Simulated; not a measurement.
# C₅H₇NO: a spread of methods and bases

Aim: run C₅H₇NO under a spread of inputs, and see what each costs and gives.

Program: an electronic-structure code, Gaussian basis. Level of theory: the settings change from run to run. These are calculated values, not measurements.

### Step 1. The geometry

An earlier PBE0-D4 in a triple-zeta def2 set relaxation fixed the geometry.

SMILES `Cc1cc(C)on1`, 14 atoms, charge 0, spin multiplicity 1.

Atoms are counted from 1 here; the program's logs count them from 0.

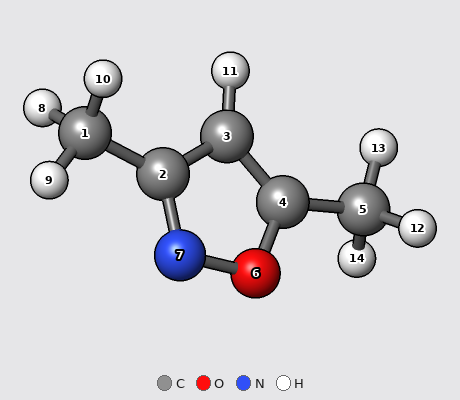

The structure; carbon grey, oxygen red, nitrogen blue, hydrogen white; atoms are numbered from 1 in the order of the file.

### Step 2. BCCD(T)/STO-3G

This run has finite nuclei.

The input, in.yaml:

```yaml
crystal:
  periodic: [false, false, false]
  atoms:
    - {symbol: C, position_ang: [0.985478, 0.706106, 2.241112]}
    - {symbol: C, position_ang: [0.463276, 0.558180, 0.859039]}
    - {symbol: C, position_ang: [-0.092822, -0.592189, 0.238831]}
    - {symbol: C, position_ang: [-0.401715, -0.173680, -1.011700]}
    - {symbol: C, position_ang: [-1.005044, -0.832652, -2.188821]}
    - {symbol: O, position_ang: [-0.064937, 1.113928, -1.143523]}
    - {symbol: N, position_ang: [0.479269, 1.571088, 0.037364]}
    - {symbol: H, position_ang: [1.807484, 0.009663, 2.422230]}
    - {symbol: H, position_ang: [1.346260, 1.722269, 2.396436]}
    - {symbol: H, position_ang: [0.205072, 0.494208, 2.975718]}
    - {symbol: H, position_ang: [-0.238015, -1.573104, 0.660231]}
    - {symbol: H, position_ang: [-1.929690, -0.330087, -2.482892]}
    - {symbol: H, position_ang: [-1.230523, -1.873680, -1.961310]}
    - {symbol: H, position_ang: [-0.324071, -0.800052, -3.042725]}
basis:
  gaussian: {orbitals: STO-3G, nuclear_model: gaussian}
hamiltonian: {xc: {name: HF}}
correlation: {method: bccd_t}
```

Launch:

```console
dft run in.yaml --threads 2 --pin off --events-out ev --progress --plain --max-ram 20480MiB --backend cpu
```

The log of the run:

```text
Functional definition: HF
  name "HF"
  cite "Fock, Z. Phys. 61, 126 (1930) doi:10.1007/BF01340294"
  parent pbe
  exchange = exact_x
  correlation = 0
602 factors; integrals over basis functions are off by at most 4.0e-5 eV
mean field evaluation 1: about -8668.8245 eV, gradient 2.5e1 eV
mean field evaluation 2: about -8669.2300 eV, gradient 2.4e1 eV
mean field evaluation 4: about -8671.3370 eV, gradient 2.3e0 eV
mean field evaluation 8: about -8671.3685 eV, gradient 4.4e-2 eV
mean field evaluation 16: about -8670.9458 eV, gradient 2.3e0 eV
mean field -8671.36691090 eV, -318.6668563120 hartree, gradient 2.4e-6 eV, S^2 0.000000; 0 other end points of the search recorded, 0 dependent functions left out; unrestricted orbitals would lower it
7 core orbitals not correlated: weight in the atoms' cores, before any rotation towards them, 1.000 or more for the frozen orbitals, at most 0.000 for the correlated occupied ones
reference -8671.36691090 eV, -318.6668563120 hartree; 19, 19 occupied and 16, 16 virtual orbitals, 602 factors
second order -10.45576738 eV of doubles, -0.00000000 eV of singles
cycle   1  -11.71590519 eV  change    -1.3e0 eV  update   1.1e-1
cycle   2  -12.27355360 eV  change   -5.6e-1 eV  update   4.2e-2
cycle   3  -12.50095199 eV  change   -2.3e-1 eV  update   2.2e-2
cycle   4  -12.52121142 eV  change   -2.0e-2 eV  update   5.9e-3
cycle   5  -12.52262072 eV  change   -1.4e-3 eV  update   2.3e-3
cycle   6  -12.52201246 eV  change    6.1e-4 eV  update   7.6e-4
cycle   7  -12.52172518 eV  change    2.9e-4 eV  update   3.0e-4
cycle   8  -12.52199591 eV  change   -2.7e-4 eV  update   1.1e-4
cycle   9  -12.52203460 eV  change   -3.9e-5 eV  update   3.2e-5
perturbative correction -0.31391885 eV, -0.0115363049 hartree
Total energy: -8684.20286435 eV, -319.1385689006 hartree
```

Run time: 0.81 s. Hardware: 2 threads of AMD EPYC 7R13, shared host.

### Step 3. PBE/pcseg-2

This run has atoms shaken by 0.08 Å, density fitting with def2-universal-jkfit, the search for lower states set to full.

The input, in.yaml:

```yaml
crystal:
  periodic: [false, false, false]
  atoms:
    - {symbol: C, position_ang: [0.856432, 0.680419, 2.214539]}
    - {symbol: C, position_ang: [0.585911, 0.753153, 0.912269]}
    - {symbol: C, position_ang: [-0.091945, -0.583828, 0.279317]}
    - {symbol: C, position_ang: [-0.324457, -0.173347, -0.969333]}
    - {symbol: C, position_ang: [-0.880750, -0.800280, -2.217034]}
    - {symbol: O, position_ang: [-0.098691, 1.129294, -1.247770]}
    - {symbol: N, position_ang: [0.312594, 1.568051, 0.251737]}
    - {symbol: H, position_ang: [1.729457, 0.008248, 2.455466]}
    - {symbol: H, position_ang: [1.302678, 1.658997, 2.460432]}
    - {symbol: H, position_ang: [0.118076, 0.600975, 2.966275]}
    - {symbol: H, position_ang: [-0.161970, -1.687116, 0.638367]}
    - {symbol: H, position_ang: [-2.005174, -0.290378, -2.497247]}
    - {symbol: H, position_ang: [-1.158685, -1.767429, -1.905164]}
    - {symbol: H, position_ang: [-0.401169, -0.646722, -2.962805]}
basis:
  gaussian: {orbitals: pcseg-2, fitting: {mean_field: def2-universal-jkfit}}
hamiltonian: {xc: {name: PBE}}
scf: {lower_state_search: full}
output: {forces: true}
```

Launch:

```console
dft run in.yaml --threads 2 --pin off --events-out ev --progress --plain --max-ram 20480MiB --backend cuda --devices 0, --max-vram 18GiB
```

The log of the run, cut to the lines that bear on the results:

```text
Functional definition: PBE
  name "PBE"
  cite "Perdew, Burke & Ernzerhof, Phys. Rev. Lett. 77, 3865 (1996) doi:10.1103/PhysRevLett.77.3865"
  parent pbe
[...]
655 factors; integrals over basis functions are off by at most 1.2e0 eV
[...]
mean field -8822.16877439 eV, -324.2087225780 hartree, gradient 8.1e-5 eV, S^2 0.000000; 0 other end points of the search recorded, 0 dependent functions left out
[...]
reference -8822.16883031 eV, -324.2087246332 hartree; 26, 26 occupied and 282, 282 virtual orbitals, 655 factors
Total energy: -8822.16883031 eV, -324.2087246332 hartree
Atom 0 at     0.856432     0.680419     2.214539 Å, force     5.080537     1.418161     6.417286 eV/Å
Atom 1 at     0.585911     0.753153     0.912269 Å, force    -0.687274   -19.604022     5.504082 eV/Å
Atom 2 at    -0.091945    -0.583828     0.279317 Å, force     1.306097    -1.682824     0.508007 eV/Å
[...]
Atom 4 at    -0.880750    -0.800280    -2.217034 Å, force    -9.210725     0.187982     9.446143 eV/Å
Atom 5 at    -0.098691     1.129294    -1.247770 Å, force     0.462596    -0.218812     3.525000 eV/Å
Atom 6 at     0.312594     1.568051     0.251737 Å, force    -3.250165    19.242019   -14.182873 eV/Å
Atom 7 at     1.729457     0.008248     2.455466 Å, force    -0.923653     0.033223    -0.198564 eV/Å
Atom 8 at     1.302678     1.658997     2.460432 Å, force     0.134991     0.265048     0.379850 eV/Å
Atom 9 at     0.118076     0.600975     2.966275 Å, force    -1.426624    -0.696250     0.424289 eV/Å
Atom 10 at    -0.161970    -1.687116     0.638367 Å, force     0.302351     2.054128    -0.364733 eV/Å
Atom 11 at    -2.005174    -0.290378    -2.497247 Å, force     2.712349    -0.985857     0.910924 eV/Å
Atom 12 at    -1.158685    -1.767429    -1.905164 Å, force    -0.043315    -1.781383    -0.515346 eV/Å
Atom 13 at    -0.401169    -0.646722    -2.962805 Å, force     6.426356     1.305135    -9.313770 eV/Å
Dipole moment:     0.024780    -0.527163     0.274278 e Å
```

Wall time 3.1 s (1 × H100 (card shared with other runs) with 2 threads of AMD EPYC 7R13, shared host); peak host memory 0.79 GiB.

Largest force 24.124 eV/Å, dipole 2.86 D.

### Step 4. SVWN5/def2-TZVPD

This run has multiplicity 3, a point charge of 2.00 e beside it, the search for lower states set to off.

The input, in.yaml:

```yaml
crystal:
  periodic: [false, false, false]
  atoms:
    - {symbol: C, position_ang: [0.985478, 0.706106, 2.241112]}
    - {symbol: C, position_ang: [0.463276, 0.558180, 0.859039]}
    - {symbol: C, position_ang: [-0.092822, -0.592189, 0.238831]}
    - {symbol: C, position_ang: [-0.401715, -0.173680, -1.011700]}
    - {symbol: C, position_ang: [-1.005044, -0.832652, -2.188821]}
    - {symbol: O, position_ang: [-0.064937, 1.113928, -1.143523]}
    - {symbol: N, position_ang: [0.479269, 1.571088, 0.037364]}
    - {symbol: H, position_ang: [1.807484, 0.009663, 2.422230]}
    - {symbol: H, position_ang: [1.346260, 1.722269, 2.396436]}
    - {symbol: H, position_ang: [0.205072, 0.494208, 2.975718]}
    - {symbol: H, position_ang: [-0.238015, -1.573104, 0.660231]}
    - {symbol: H, position_ang: [-1.929690, -0.330087, -2.482892]}
    - {symbol: H, position_ang: [-1.230523, -1.873680, -1.961310]}
    - {symbol: H, position_ang: [-0.324071, -0.800052, -3.042725]}
basis:
  gaussian: {orbitals: def2-TZVPD, point_charges: [{charge: 2.00, position_ang: [4.636, -0.168, 0.239]}]}
magnetization: {spin_polarized: true, initial_magnetization: 2}
hamiltonian: {xc: {name: SVWN5}}
scf: {lower_state_search: off}
output: {forces: true}
```

Launched as before.

The log of the run, cut to the lines that bear on the results:

```text
Functional definition: SVWN5
  name "SVWN5"
  cite "Dirac, Proc. Camb. Phil. Soc. 26, 376 (1930) doi:10.1017/S0305004100016108"
  cite "Slater, Phys. Rev. 81, 385 (1951) doi:10.1103/PhysRev.81.385"
  cite "Vosko, Wilk & Nusair, Can. J. Phys. 58, 1200 (1980) doi:10.1139/p80-159"
[...]
1590 factors; their error is unknown
[...]
a density is far from that of the atoms, so the factors are made again for it
2430 factors; integrals over basis functions are off by at most 7.7e-4 eV
mean field -8762.39148771 eV, -322.0119478112 hartree, gradient 4.0e-6 eV, S^2 2.003495; 0 other end points of the search recorded, 0 dependent functions left out
[...]
reference -8762.39155224 eV, -322.0119501824 hartree; 27, 25 occupied and 298, 300 virtual orbitals, 2430 factors
Total energy: -8762.39155224 eV, -322.0119501824 hartree
[...]
Atom 6 at     0.479269     1.571088     0.037364 Å, force    -0.622988     0.730404    -1.235168 eV/Å
Atom 7 at     1.807484     0.009663     2.422230 Å, force     0.688592    -0.239683    -0.807738 eV/Å
Atom 8 at     1.346260     1.722269     2.396436 Å, force     0.129617     0.255259    -0.026286 eV/Å
Atom 9 at     0.205072     0.494208     2.975718 Å, force    -0.146742    -0.283842     0.322417 eV/Å
Atom 10 at    -0.238015    -1.573104     0.660231 Å, force    -0.365070    -0.351592     0.088240 eV/Å
Atom 11 at    -1.929690    -0.330087    -2.482892 Å, force    -0.436936     0.422319    -0.318724 eV/Å
Atom 12 at    -1.230523    -1.873680    -1.961310 Å, force    -0.075535    -0.275554     0.042457 eV/Å
Atom 13 at    -0.324071    -0.800052    -3.042725 Å, force     0.211958     0.249063    -0.548407 eV/Å
Dipole moment:    -3.139698    -0.722379    -0.891353 e Å
Checks for a lower state left out: stability, starts, cluster_reference, orbital_swaps, neighbouring_geometries, increment
```

It took 12 s on 1 × H100 (card shared with other runs) with 2 threads of AMD EPYC 7R13, shared host; peak host memory 0.94 GiB.

Largest force 7.880 eV/Å, dipole 16.06 D, ⟨S²⟩ 2.003.

### Step 5. wB97M-V/6-31G

This run has the search for lower states set to full.

in.yaml, as its differences from that of step 4:

```diff
@@ -18,6 +18,5 @@
 basis:
-  gaussian: {orbitals: def2-TZVPD, point_charges: [{charge: 2.00, position_ang: [4.636, -0.168, 0.239]}]}
-magnetization: {spin_polarized: true, initial_magnetization: 2}
-hamiltonian: {xc: {name: SVWN5}}
-scf: {lower_state_search: off}
+  gaussian: {orbitals: 6-31G}
+hamiltonian: {xc: {name: wB97M-V}}
+scf: {lower_state_search: full}
 output: {forces: true}
```

Launch:

```console
dft run in.yaml --threads 2 --pin off --events-out ev --progress --plain --max-ram 20480MiB --backend cpu
```

The log of the run, cut to the lines that bear on the results:

```text
Functional definition: wB97M-V
  name "wB97M-V"
  cite "Mardirossian & Head-Gordon, J. Chem. Phys. 144, 214110 (2016) doi:10.1063/1.4952647"
  cite "Becke, J. Chem. Phys. 107, 8554 (1997) doi:10.1063/1.475007"
  cite "Vydrov & Van Voorhis, J. Chem. Phys. 133, 244103 (2010) doi:10.1063/1.3521275"
  # Of w^i u^j: cxij and so on, Table III.
[...]
  gx(w, u) = 1 - cx + cx01*u + cx10*w
  gss(w, u) = css00 + css04*u^4 + css10*w + css20*w^2 + css43*w^4*u^3
  gos(w, u) = cos00 + cos10*w + (cos20 + cos21*u)*w^2 + (cos60 + cos61*u)*w^6
[...]
      + integral(e_c_pw_mod_opposite_spin*gos(b97_w_opposite, b97_u_opposite)) + vv10(b, c)
1069 factors; integrals over basis functions are off by at most 2.1e-4 eV
358 factors; integrals over basis functions are off by at most 4.0e-6 eV
[...]
Atom 4 at    -1.005044    -0.832652    -2.188821 Å, force    -0.087909    -0.087949    -0.175493 eV/Å
Atom 5 at    -0.064937     1.113928    -1.143523 Å, force    -0.296941     0.968737    -1.678632 eV/Å
Atom 6 at     0.479269     1.571088     0.037364 Å, force     0.871604     1.924713     0.858932 eV/Å
Atom 7 at     1.807484     0.009663     2.422230 Å, force     0.077363    -0.026537     0.020024 eV/Å
Atom 8 at     1.346260     1.722269     2.396436 Å, force     0.022934     0.066230     0.009386 eV/Å
Atom 9 at     0.205072     0.494208     2.975718 Å, force    -0.052069     0.012083     0.065480 eV/Å
Atom 10 at    -0.238015    -1.573104     0.660231 Å, force     0.017273     0.039544     0.015878 eV/Å
Atom 11 at    -1.929690    -0.330087    -2.482892 Å, force    -0.053331     0.017364    -0.025139 eV/Å
Atom 12 at    -1.230523    -1.873680    -1.961310 Å, force    -0.026747    -0.081393    -0.008136 eV/Å
Atom 13 at    -0.324071    -0.800052    -3.042725 Å, force     0.029449    -0.006762    -0.053422 eV/Å
Dipole moment:    -0.161818    -0.703474     0.136567 e Å
```

Wall time 7.5 s (2 threads of AMD EPYC 7R13, shared host); peak memory 0.31 GiB.

Largest force 2.281 eV/Å, dipole 3.53 D.

### Step 6. SPW92/ANO-RCC-VTZP

Set apart from the defaults: relativity set to none, high accuracy, the search for lower states set to off.

in.yaml, as its differences from that of step 5:

```diff
@@ -18,5 +18,5 @@
 basis:
-  gaussian: {orbitals: 6-31G}
-hamiltonian: {xc: {name: wB97M-V}}
-scf: {lower_state_search: full}
-output: {forces: true}
+  gaussian: {orbitals: ANO-RCC-VTZP}
+hamiltonian: {xc: {name: SPW92}, pseudopotentials: {relativity: none}}
+accuracy: high
+scf: {lower_state_search: off}
```

Launch:

```console
dft run in.yaml --threads 2 --pin off --events-out ev --progress --plain --max-ram 20480MiB --backend cuda --devices 0, --max-vram 18GiB
```

The log of the run, cut to the lines that bear on the results:

```text
Functional definition: SPW92
  name "SPW92"
  cite "Dirac, Proc. Camb. Phil. Soc. 26, 376 (1930) doi:10.1017/S0305004100016108"
  cite "Slater, Phys. Rev. 81, 385 (1951) doi:10.1103/PhysRev.81.385"
  cite "Perdew & Wang, Phys. Rev. B 45, 13244 (1992) doi:10.1103/PhysRevB.45.13244"
[...]
6008 factors; integrals over basis functions are off by at most 3.4e-9 eV
[...]
mean field -8763.02188519 eV, -322.0351144911 hartree, gradient 2.4e-8 eV, S^2 0.000000; 0 other end points of the search recorded, 0 dependent functions left out
reference -8763.02189313 eV, -322.0351147829 hartree; 26, 26 occupied and 282, 282 virtual orbitals, 6008 factors
WARN: the results are in doubt because the basis set is contracted for relativity, which is off
Total energy: -8763.02189313 eV, -322.0351147829 hartree
In doubt: the basis set is contracted for relativity, which is off
Checks for a lower state left out: stability, starts, cluster_reference, orbital_swaps, neighbouring_geometries, increment
```

Run time: 51 s. Hardware: 1 × H100 (card shared with other runs) with 2 threads of AMD EPYC 7R13, shared host; peak host memory 1.8 GiB.

### Step 7. B97/6-31G

This run has charge +1, multiplicity 2, high accuracy, the search for lower states set to full.

in.yaml, as its differences from that of step 6:

```diff
@@ -18,5 +18,8 @@
 basis:
-  gaussian: {orbitals: ANO-RCC-VTZP}
-hamiltonian: {xc: {name: SPW92}, pseudopotentials: {relativity: none}}
+  gaussian: {orbitals: 6-31G}
+total_charge: 1
+magnetization: {spin_polarized: true, initial_magnetization: 1}
+hamiltonian: {xc: {name: B97}}
 accuracy: high
-scf: {lower_state_search: off}
+scf: {lower_state_search: full}
+output: {forces: true}
```

Launch:

```console
dft run in.yaml --threads 2 --pin off --events-out ev --progress --plain --max-ram 20480MiB --backend cpu
```

The log of the run, cut to the lines that bear on the results:

```text
Functional definition: B97
  name "B97"
  cite "Becke, J. Chem. Phys. 107, 8554 (1997) doi:10.1063/1.475007"
[...]
      + integral(e_c_pw_opposite_spin*poly(b97_u_opposite, cos0, cos1, cos2))
2062 factors; integrals over basis functions are off by at most 4.6e-9 eV
[...]
mean field -8819.75487563 eV, -324.1200134349 hartree, gradient 9.7e-8 eV, S^2 0.764592; 9 other end points of the search recorded, 0 dependent functions left out
[...]
reference -8819.75487734 eV, -324.1200134976 hartree; 26, 25 occupied and 51, 52 virtual orbitals, 2062 factors
Total energy: -8819.75487734 eV, -324.1200134976 hartree
Atom 0 at     0.985478     0.706106     2.241112 Å, force     0.037589     0.133478    -0.016430 eV/Å
Atom 1 at     0.463276     0.558180     0.859039 Å, force     0.157807    -3.211537     3.207486 eV/Å
[...]
Atom 4 at    -1.005044    -0.832652    -2.188821 Å, force     0.224853    -0.360803     0.933672 eV/Å
Atom 5 at    -0.064937     1.113928    -1.143523 Å, force    -0.607596     1.247926    -2.824110 eV/Å
Atom 6 at     0.479269     1.571088     0.037364 Å, force     0.857251     3.336476    -0.381398 eV/Å
Atom 7 at     1.807484     0.009663     2.422230 Å, force     0.138553    -0.122534     0.034403 eV/Å
Atom 8 at     1.346260     1.722269     2.396436 Å, force     0.055407     0.110335     0.066236 eV/Å
Atom 9 at     0.205072     0.494208     2.975718 Å, force    -0.133227    -0.040354     0.128991 eV/Å
Atom 10 at    -0.238015    -1.573104     0.660231 Å, force     0.014391    -0.057148     0.090878 eV/Å
Atom 11 at    -1.929690    -0.330087    -2.482892 Å, force    -0.189870     0.301747    -0.187353 eV/Å
Atom 12 at    -1.230523    -1.873680    -1.961310 Å, force    -0.047614    -0.139922    -0.012563 eV/Å
Atom 13 at    -0.324071    -0.800052    -3.042725 Å, force     0.160900     0.200514    -0.308975 eV/Å
Dipole moment:    -0.234665    -0.841763     0.045673 e Å
```

It took 98 s on 2 threads of AMD EPYC 7R13, shared host; peak memory 1.1 GiB.

Largest force 4.542 eV/Å, ⟨S²⟩ 0.765.

### Step 8. CAM-B3LYP/def2-TZVPP

in.yaml, as its differences from that of step 7:

```diff
@@ -18,8 +18,4 @@
 basis:
-  gaussian: {orbitals: 6-31G}
-total_charge: 1
-magnetization: {spin_polarized: true, initial_magnetization: 1}
-hamiltonian: {xc: {name: B97}}
-accuracy: high
-scf: {lower_state_search: full}
+  gaussian: {orbitals: def2-TZVPP}
+hamiltonian: {xc: {name: CAM-B3LYP}}
 output: {forces: true}
```

Launch:

```console
dft run in.yaml --threads 2 --pin off --events-out ev --progress --plain --max-ram 20480MiB --backend cuda --devices 0, --max-vram 18GiB
```

The log of the run, cut to the lines that bear on the results:

```text
Functional definition: CAM-B3LYP
  name "CAM-B3LYP"
  cite "Yanai, Tew & Handy, Chem. Phys. Lett. 393, 51 (2004) doi:10.1016/j.cplett.2004.06.011"
  cite "Iikura, Tsuneda, Yanai & Hirao, J. Chem. Phys. 115, 3540 (2001) doi:10.1063/1.1383587"
  cite "Becke, Phys. Rev. A 38, 3098 (1988) doi:10.1103/PhysRevA.38.3098"
  cite "Lee, Yang & Parr, Phys. Rev. B 37, 785 (1988) doi:10.1103/PhysRevB.37.785"
  cite "Vosko, Wilk & Nusair, Can. J. Phys. 58, 1200 (1980) doi:10.1139/p80-159"
[...]
  # Exact exchange under (alpha + beta erf(omega r))/r, Becke's under what is left of 1/r.
[...]
1619 factors; their error is unknown
411 factors; integrals over basis functions are off by at most 9.5e-6 eV
[...]
mean field -8834.13235707 eV, -324.6483761325 hartree, gradient 1.7e-5 eV, S^2 0.000000; 0 other end points of the search recorded, 0 dependent functions left out
[...]
Atom 4 at    -1.005044    -0.832652    -2.188821 Å, force    -0.069081    -0.064993    -0.141597 eV/Å
Atom 5 at    -0.064937     1.113928    -1.143523 Å, force    -0.071029    -0.065130    -0.138151 eV/Å
Atom 6 at     0.479269     1.571088     0.037364 Å, force     0.058311    -0.141326     0.279340 eV/Å
Atom 7 at     1.807484     0.009663     2.422230 Å, force    -0.066491     0.062210    -0.011111 eV/Å
Atom 8 at     1.346260     1.722269     2.396436 Å, force    -0.028347    -0.084555    -0.007074 eV/Å
Atom 9 at     0.205072     0.494208     2.975718 Å, force     0.068284     0.020924    -0.057273 eV/Å
Atom 10 at    -0.238015    -1.573104     0.660231 Å, force     0.012652     0.082764    -0.034726 eV/Å
Atom 11 at    -1.929690    -0.330087    -2.482892 Å, force     0.083512    -0.047290     0.029351 eV/Å
Atom 12 at    -1.230523    -1.873680    -1.961310 Å, force     0.013441     0.079182    -0.027283 eV/Å
Atom 13 at    -0.324071    -0.800052    -3.042725 Å, force    -0.060341    -0.005231     0.079778 eV/Å
Dipole moment:    -0.157785    -0.637024     0.090862 e Å
```

Wall time 3.6 s (1 × H100 (card shared with other runs) with 2 threads of AMD EPYC 7R13, shared host); peak host memory 0.89 GiB.

Largest force 0.318 eV/Å, dipole 3.18 D.

(Part 1 of 2 ends here.)
